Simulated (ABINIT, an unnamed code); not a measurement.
# How the form of the self-energy moves the gap of GeS (Pnma)

Wanted: the gap of GeS (Pnma) under several approximations, with cost.

Main program and level: ABINIT 10.8.3; PBE and many-body steps on it, plane waves.

**Experimental background.**

- Gap 1.78 eV: optical gap: neutral exciton X, direct transition at Gamma, polarized along armchair; exciton binding not added; photoluminescence and reflectance contrast; 5 K; bulk crystal (“Anisotropic Optical and Vibrational Properties of GeS”, 2021, pmc:8624986).

- Gap 1.778 eV: optical gap: free neutral exciton (X) energy extrapolated to 0 K, armchair polarized, from PL; temperature-dependent photoluminescence, O'Donnell fit; 0 K; bulk crystal (about 50 nm thick flake encapsulated in h-BN) (“Optical properties of orthorhombic germanium sulfide: Unveiling the Anisotropic Nature of Wannier Exciton”, 2023, arxiv:2305.00174).

## 1. The structure

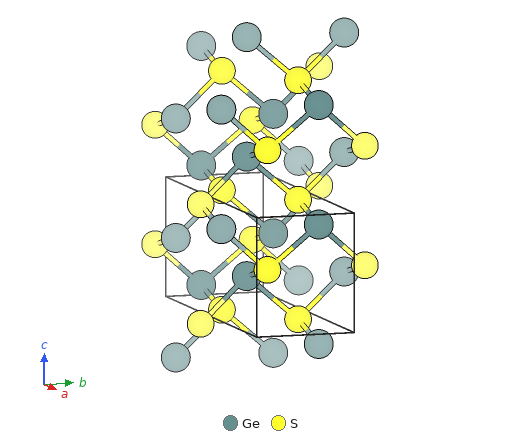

The cell as given, slightly off an axis (germanium teal, sulfur yellow). 1×1×2 cells are drawn. Some periodic images of atoms are drawn too.

The cell and positions come from the Crystallography Open Database and are kept as given unless a step says otherwise.

## 2. Empty states on the mesh, 1×4×4 mesh, 211 bands

This step: ABINIT 10.8.3; DFT, PBE, plane waves, norm-conserving pseudopotentials.

The sums over transitions need many empty states on a uniform mesh; this step solves for them.

Input file run.abi:

```
acell 3*1.0 Angstrom
rprim 
  10.481000000000 0.000000000000 0.000000000000
  0.000000000000 3.646000000000 0.000000000000
  0.000000000000 0.000000000000 4.299000000000
ntypat 2
znucl 32 16
natom 8
typat 1 1 1 1 2 2 2 2
xred 
  0.122100000000 0.250000000000 0.127700000000
  0.377900000000 0.750000000000 0.627700000000
  0.622100000000 0.250000000000 0.372300000000
  0.877900000000 0.750000000000 0.872300000000
  0.849500000000 0.250000000000 0.502300000000
  0.650500000000 0.750000000000 0.002300000000
  0.349500000000 0.250000000000 0.997700000000
  0.150500000000 0.750000000000 0.497700000000
pp_dirpath "pseudos"
pseudos "Ge.upf, S.upf"
ecut 56
ngkpt 1 4 4
nshiftk 1
shiftk 0 0 0
kptopt 1
chksymbreak 0
iscf -2
irdden 1
istwfk *1
nband 211
nbdbuf 18
tolwfr 1e-09
nstep 60
prtvol 0
indata_prefix "in"
outdata_prefix "out"
tmpdata_prefix "tmp"
```

The run is started by

```sh
$ OMP_NUM_THREADS=1 mpirun -n 8 abinit run.abi > log
```

Numbers of over 12 decimals in the logs are rounded to 6 here.

Output:

```text
.Version 10.8.3 of ABINIT. v10.8.2 released Aug 2026.

 Symmetries : space group Pn m a (# 62); Bravais oP (primitive ortho.)
[... echo of the input left out ...]
== DATASET  1 ==================================================================
-   mpi_nproc: 8, omp_nthreads: 1 (-1 if OMP is not activated)
-    --> not optimal distribution: autoparal keyword recommended in input file <--

--- !DatasetInfo
iteration_state: {dtset: 1, }
dimensions: {natom: 8, nkpt: 9, mband: 211, nsppol: 1, nspinor: 1, nspden: 1, mpw: 22228, }
cutoff_energies: {ecut:  56.0, pawecutdg:  -1.0, }
[...]
1.79428    1.79914    1.79979    1.80036    1.80440    1.82076    1.82263    1.82327
   1.84029    1.84566    1.84685    1.87044    1.87096    1.87212    1.87881    1.89247
   1.89590    1.89982    1.90714
 prteigrs : prtvol=0 or 1, do not print more k-points.

== END DATASET(S) ==============================================================
================================================================================

 -outvars: echo values of variables after computation  --------
            nband         211
             nkpt           9
          spgroup          62
 [... the other variables as echoed above ...]

 Calculation completed.
```

Run time: 5 min. Hardware: 8 MPI ranks of AMD EPYC 9R45, shared host; peak memory 1.6 GiB; 40 min of CPU time.

This step gave:

```
gap                                                           : 1.130 eV
k of the valence top                                          : 0, 0, 0
k of the conduction bottom                                    : 0, 0, 0
least direct gap                                              : 1.130 eV
k points computed                                             : 9
lowest point of the top converged band, above the valence top : 42.83 eV
```

On this mesh the gap is 1.130 eV.

The density comes from a self-consistent run that is not shown.

## 3. Screening, 1×4×4 mesh, 111 bands, screening to 114.3 eV

The RPA dielectric matrix is built and inverted for each q.

This step: RPA screening on PBE, plane waves, norm-conserving pseudopotentials.

run.abi: that of step 2 with these lines changed.

```diff
@@ -26,10 +26,11 @@
 chksymbreak 0
-iscf -2
-irdden 1
 istwfk *1
-nband 211
-nbdbuf 18
-tolwfr 1e-09
-nstep 60
-prtvol 0
+occopt 1
+irdwfk 1
+optdriver 3
+nband 111
+ecuteps 4.2
+inclvkb 2
+awtr 1
+symchi 1
 indata_prefix "in"
```

Output:

```text
.Version 10.8.3 of ABINIT. v10.8.2 released Aug 2026.

 Symmetries : space group Pn m a (# 62); Bravais oP (primitive ortho.)
[... echo of the input left out ...]
== DATASET  1 ==================================================================
-   mpi_nproc: 8, omp_nthreads: 1 (-1 if OMP is not activated)

--- !DatasetInfo
iteration_state: {dtset: 1, }
dimensions: {natom: 8, nkpt: 9, mband: 111, nsppol: 1, nspinor: 1, nspden: 1, mpw: 22228, }
cutoff_energies: {ecut:  56.0, pawecutdg:  -1.0, }
electrons: {nelect:   1.12000000E+02, charge:   0.00000000E+00, occopt:   1.00000000E+00, tsmear:   1.00000000E-02, }

 SCREENING: Calculation of the susceptibility and dielectric matrices

 Based on a program developped by R.W. Godby, V. Olevano, G. Onida, and L. Reining.
 Incorporated in ABINIT by V. Olevano, G.-M. Rignanese, and M. Torrent.
.Using double precision arithmetic ; gwpc =  8

[... cell and pseudopotentials left out ...]
--------------------------------------------------------------------------------

 ==== K-mesh for the wavefunctions ====
 Number of points in the irreducible wedge :     9
[... list of points left out ...]
 Together with  8 symmetry operations and time-reversal symmetry
 yields    16 points in the full Brillouin Zone.

 ==== Q-mesh for the screening function ====
 Number of points in the irreducible wedge :     9
[... list of points left out ...]
 Together with  8 symmetry operations and time-reversal symmetry
 yields    16 points in the full Brillouin Zone.

 setmesh: FFT mesh size selected  =    90x   30x   36
          total number of points  =        97200

 vcoul_init : cutoff-mode = AUXILIARY_FUNCTION
 q-points for optical limit:   1
     1)      0.000010    0.000020    0.000030

- screening: taking advantage of time-reversal symmetry
- Maximum band index for partially occupied states nbvw = 56
- Remaining bands to be divided among processors   nbcw = 55
- Number of bands treated by each node ~6

 Number of electrons calculated from density =  112.0000; Expected =  112.0000
 average of density, n =  0.101026
 r_s =    1.3320
 omega_plasma =   30.6601 [eV]

 calculating chi0 at frequencies [eV] :
  1    0.000000E+00    0.000000E+00
  2    0.000000E+00    3.066005E+01

--------------------------------------------------------------------------------
  q-point number  1        q = ( 0.000000, 0.000000, 0.000000) [r.l.u.]
--------------------------------------------------------------------------------
[... chi0 elements left out ...]
 For q-point:  0.000010 0.000020 0.000030
  dielectric constant =  11.7602
  dielectric constant without local fields =  13.6592

  Average fulfillment of the sum rule on Im[epsilon] for q-point    1 :     24.95  [%]
[... wings left out ...]
  q-point number  2        q = ( 0.000000, 0.250000, 0.000000) [r.l.u.]
--------------------------------------------------------------------------------
[... chi0 elements left out ...]
  Average fulfillment of the sum rule on Im[epsilon] for q-point    2 :     27.11  [%]

 [... 7 further q-points ...]
```

It took 69 s on 8 MPI ranks; peak memory 10 GiB.

Numbers from this step:

```yaml
eps_infinity_with_local_fields_on_this_mesh_along_the_program_s_q_direction: 11.76
the_same_without_local_fields: 13.66
plasma_frequency: 30.66 eV
plane_waves_in_the_screening_matrix: 455
```

Local fields lower ε∞ by 14 %. On a Γ-centred mesh this coarse the value itself is usually too large, while a short band sum pulls it down.

## 4. G0W0, Godby-Needs plasmon pole

The self-energy is evaluated for the states that the input lists, and the levels follow from it, in one-shot runs by the linearised quasiparticle equation.

This step: G0W0 on PBE, plane waves, norm-conserving pseudopotentials.

run.abi: that of step 3 with these lines changed.

```diff
@@ -29,8 +29,15 @@
 irdwfk 1
-optdriver 3
+optdriver 4
 nband 111
+gwcalctyp 0
+ecutsigx 56
+symsigma 1
+nkptgw 1
+kptgw 
+  0.0000000000 0.0000000000 0.0000000000
+bdgw 
+  55 58
 ecuteps 4.2
-inclvkb 2
-awtr 1
-symchi 1
+irdscr 1
+ppmodel 1
 indata_prefix "in"
```

Output:

```text
.Version 10.8.3 of ABINIT. v10.8.2 released Aug 2026.

 Symmetries : space group Pn m a (# 62); Bravais oP (primitive ortho.)
[... echo of the input left out ...]
== DATASET  1 ==================================================================
-   mpi_nproc: 8, omp_nthreads: 1 (-1 if OMP is not activated)

--- !DatasetInfo
iteration_state: {dtset: 1, }
dimensions: {natom: 8, nkpt: 9, mband: 111, nsppol: 1, nspinor: 1, nspden: 1, mpw: 22228, }
cutoff_energies: {ecut:  56.0, pawecutdg:  -1.0, }
electrons: {nelect:   1.12000000E+02, charge:   0.00000000E+00, occopt:   1.00000000E+00, tsmear:   1.00000000E-02, }

 SIGMA: Calculation of the GW corrections

 Based on a program developped by R.W. Godby, V. Olevano, G. Onida, and L. Reining.
 Incorporated in ABINIT by V. Olevano, G.-M. Rignanese, and M. Torrent.
.Using double precision arithmetic ; gwpc =  8

[... cell and pseudopotentials left out ...]
--------------------------------------------------------------------------------

 ==== K-mesh for the wavefunctions ====
 Number of points in the irreducible wedge :     9
[... list of points left out ...]
 Together with  8 symmetry operations and time-reversal symmetry
 yields    16 points in the full Brillouin Zone.

 ==== Q-mesh for screening function ====
 Number of points in the irreducible wedge :     9
[... list of points left out ...]
 Together with  8 symmetry operations and time-reversal symmetry
 yields    16 points in the full Brillouin Zone.

 vcoul_init : cutoff-mode = AUXILIARY_FUNCTION
 q-points for optical limit:   1
     1)      0.000010    0.000020    0.000030
 setmesh: FFT mesh size selected  =   144x   50x   60
          total number of points  =       432000

 Number of electrons calculated from density =  112.0000; Expected =  112.0000
 average of density, n =  0.101026
 r_s =    1.3320
 omega_plasma =   30.6601 [eV]

 === KS Band Gaps ===
  >>>> For spin  1
   Minimum direct gap =   1.1304 [eV], located at k-point      :   0.0000  0.0000  0.0000
   Fundamental gap    =   1.1304 [eV], Top of valence bands at :   0.0000  0.0000  0.0000
                                       Bottom of conduction at :   0.0000  0.0000  0.0000
 SIGMA fundamental parameters:
 PLASMON POLE MODEL  1
 number of plane-waves for SigmaX                22179
 number of plane-waves for SigmaC and W            455
 number of plane-waves for wavefunctions         22179
 number of bands                                   111
 number of independent spin polarizations            1
 number of spinorial components                      1
 number of k-points in IBZ                           9
 number of q-points in IBZ                           9
 number of symmetry operations                       8
 number of k-points in BZ                           16
 number of q-points in BZ                           16
 number of frequencies for dSigma/dE                 9
 frequency step for dSigma/dE [eV]                0.25
 number of omega for Sigma on real axis              0
 max omega for Sigma on real axis  [eV]           0.00
 zcut for avoiding poles [eV]                     0.10

 EPSILON^-1 parameters (SCR file):
 dimension of the eps^-1 matrix on file            455
 dimension of the eps^-1 matrix used               455
 number of plane-waves for wavefunctions         22179
 number of bands                                   111
 number of q-points in IBZ                           9
 number of frequencies                               2
 number of real frequencies                          1
 number of imag frequencies                          1

 matrix elements of self-energy operator (all in [eV])

 Perturbative Calculation

--- !SelfEnergy_ee
iteration_state: {dtset: 1, }
kpoint     : [   0.000,    0.000,    0.000, ]
spin       : 1
KS_gap     :    1.130
QP_gap     :    1.708
Delta_QP_KS:    0.577
data: !SigmaeeData |
     Band     E0 <VxcDFT>   SigX SigC(E0)      Z dSigC/dE  Sig(E)    E-E0       E
       55   4.585 -12.822 -15.084   2.484   0.776  -0.289 -12.650   0.173   4.758
       56   5.425 -13.493 -15.301   2.211   0.778  -0.285 -13.179   0.314   5.739
       57   6.555 -11.378  -7.293  -2.968   0.798  -0.253 -10.487   0.891   7.447
       58   8.006 -11.106  -6.967  -3.029   0.800  -0.250 -10.218   0.888   8.894

== END DATASET(S) ==============================================================
================================================================================

 -outvars: echo values of variables after computation  --------
           etotal      0.0000000000E+00
            nband         111
             nkpt           9
          spgroup          62
 [... the other variables as echoed above ...]

 Calculation completed.
```

It took 8.2 s on 8 MPI ranks; peak memory 4 GiB.

Numbers from this step:

```
G0W0 gap on the points computed              : 1.708 eV
starting gap on the mesh                     : 1.130 eV
k of the valence top                         : 0, 0, 0
k of the conduction bottom                   : 0, 0, 0
Z at the valence top                         : 0.778
Z at the conduction bottom                   : 0.798
least direct G0W0 gap on the computed points : 1.708 eV
```

The gap on the mesh goes from 1.13 eV to 1.71 eV, a correction of +0.58 eV.

## 5. G0W0, Engel-Farid plasmon pole

run.abi: that of step 4 with these lines changed.

```diff
@@ -41,3 +41,3 @@
 irdscr 1
-ppmodel 1
+ppmodel 4
 indata_prefix "in"
```

Output:

```text
.Version 10.8.3 of ABINIT. v10.8.2 released Aug 2026.

 Symmetries : space group Pn m a (# 62); Bravais oP (primitive ortho.)
[... echo of the input left out ...]
== DATASET  1 ==================================================================
-   mpi_nproc: 8, omp_nthreads: 1 (-1 if OMP is not activated)

--- !DatasetInfo
iteration_state: {dtset: 1, }
dimensions: {natom: 8, nkpt: 9, mband: 111, nsppol: 1, nspinor: 1, nspden: 1, mpw: 22228, }
cutoff_energies: {ecut:  56.0, pawecutdg:  -1.0, }
electrons: {nelect:   1.12000000E+02, charge:   0.00000000E+00, occopt:   1.00000000E+00, tsmear:   1.00000000E-02, }

 SIGMA: Calculation of the GW corrections

 Based on a program developped by R.W. Godby, V. Olevano, G. Onida, and L. Reining.
 Incorporated in ABINIT by V. Olevano, G.-M. Rignanese, and M. Torrent.
.Using double precision arithmetic ; gwpc =  8

[... cell and pseudopotentials left out ...]
--------------------------------------------------------------------------------

 ==== K-mesh for the wavefunctions ====
 Number of points in the irreducible wedge :     9
[... list of points left out ...]
 Together with  8 symmetry operations and time-reversal symmetry
 yields    16 points in the full Brillouin Zone.

 ==== Q-mesh for screening function ====
 Number of points in the irreducible wedge :     9
[... list of points left out ...]
 Together with  8 symmetry operations and time-reversal symmetry
 yields    16 points in the full Brillouin Zone.

 vcoul_init : cutoff-mode = AUXILIARY_FUNCTION
 q-points for optical limit:   1
     1)      0.000010    0.000020    0.000030
 setmesh: FFT mesh size selected  =   144x   50x   60
          total number of points  =       432000

 Number of electrons calculated from density =  112.0000; Expected =  112.0000
[...]
number of k-points in IBZ                           9
 number of q-points in IBZ                           9
 number of symmetry operations                       8
 number of k-points in BZ                           16
 number of q-points in BZ                           16
 number of frequencies for dSigma/dE                 9
 frequency step for dSigma/dE [eV]                0.25
 number of omega for Sigma on real axis              0
 max omega for Sigma on real axis  [eV]           0.00
 zcut for avoiding poles [eV]                     0.10

 EPSILON^-1 parameters (SCR file):
 dimension of the eps^-1 matrix on file            455
 dimension of the eps^-1 matrix used               455
 number of plane-waves for wavefunctions         22179
 number of bands                                   111
 number of q-points in IBZ                           9
 number of frequencies                               2
 number of real frequencies                          1
 number of imag frequencies                          1

 matrix elements of self-energy operator (all in [eV])

 Perturbative Calculation

--- !SelfEnergy_ee
iteration_state: {dtset: 1, }
kpoint     : [   0.000,    0.000,    0.000, ]
spin       : 1
KS_gap     :    1.130
QP_gap     :    1.754
Delta_QP_KS:    0.624
data: !SigmaeeData |
     Band     E0 <VxcDFT>   SigX SigC(E0)      Z dSigC/dE  Sig(E)    E-E0       E
       55   4.585 -12.822 -15.084   2.383   0.797  -0.255 -12.726   0.097   4.682
       56   5.425 -13.493 -15.301   2.121   0.799  -0.251 -13.243   0.250   5.676
       57   6.555 -11.378  -7.293  -3.017   0.819  -0.221 -10.504   0.874   7.430
       58   8.006 -11.106  -6.967  -3.059   0.822  -0.217 -10.219   0.887   8.893

== END DATASET(S) ==============================================================
================================================================================

 -outvars: echo values of variables after computation  --------
           etotal      0.0000000000E+00
            nband         111
             nkpt           9
          spgroup          62
 [... the other variables as echoed above ...]

 Calculation completed.
```

Wall time 8.3 s (8 MPI ranks); peak memory 4.9 GiB.

Numbers from this step:

| Quantity | Value |
| --- | --- |
| G0W0 gap on the points computed | 1.754 eV |
| starting gap on the mesh | 1.130 eV |
| k of the valence top | 0, 0, 0 |
| k of the conduction bottom | 0, 0, 0 |
| Z at the valence top | 0.799 |
| Z at the conduction bottom | 0.819 |
| least direct G0W0 gap on the computed points | 1.754 eV |

Against G0W0 in ABINIT (1×4×4 mesh, 111 bands, screening to 114.3 eV, Godby-Needs plasmon pole), the gap moves by +0.046 eV.

(Part 1 of 2 ends here.)

[Paths, hosts, dates, memory and timing lines, banners, echoed tables and standing remarks are left out of the program output.]

[Logs are printed without paths, hosts, clocks, repeated set-up lines and the standing remarks that a program may print on its own settings, such as how far it seeks lower states.]

[Runs of the session that timed out or met a known fault of the program may be left out.]

[Hosts, paths, dates, database ids (printed as entryN), source tags and the programs' standing remarks are cut or masked in the printed files.]

[G0W0 gaps are taken among the corrected bands and points alone; a level outside them can change the order at an edge.]

[Where the unnamed code stands beside ABINIT at settings called matched, ABINIT's density can come from a denser mesh and the files from another edition; pairs whose starting gaps differed by over 0.03 eV were left out, so agreement reads better than it is.]
